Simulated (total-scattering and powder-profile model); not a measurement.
# From a cluster to a crystal: scattering by AlN

AlN (space group P6₃/mmc, No. 194); a = 3.312 Å and c = 4.188 Å (computed by DFT). The scattering of X-rays by spheres cut from this crystal, 1, 1.6 and 2.4 nm across, was summed over all pairs of atoms (Debye's formula). The particles keep the crystal's positions; real surfaces would relax.

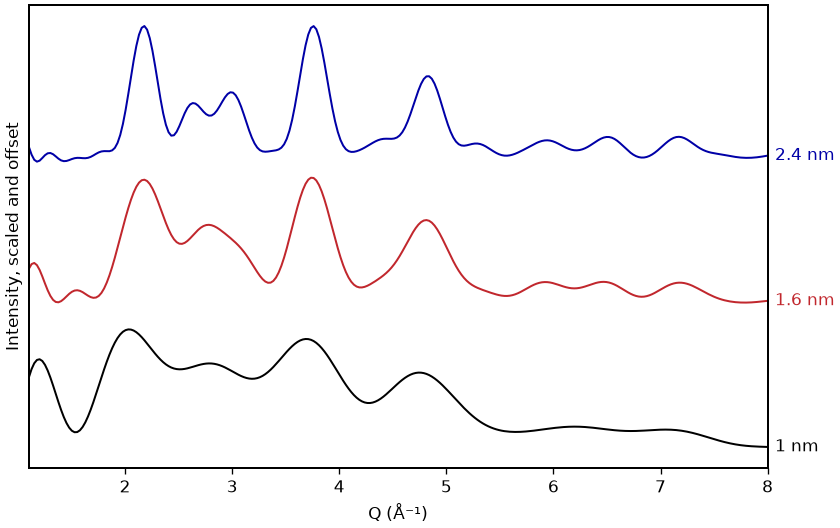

The strongest peak of the largest particle stands at 2.18 Å⁻¹. Its width at half height, counted from the valleys beside it, shrinks from 0.40 Å⁻¹ at 1.6 nm to 0.27 Å⁻¹ at 2.4 nm. A sphere of diameter D gives peaks about 7/D wide, 0.29 Å⁻¹ for 2.4 nm. The smallest particle has only 47 atoms, the largest 731. With so few, the lines of the crystal become broad humps. Cut out around one atom, the smallest sphere doesn't have the crystal's composition either: it holds 21 Al and 26 N atoms. AlN normally takes another structure (P6₃mc).
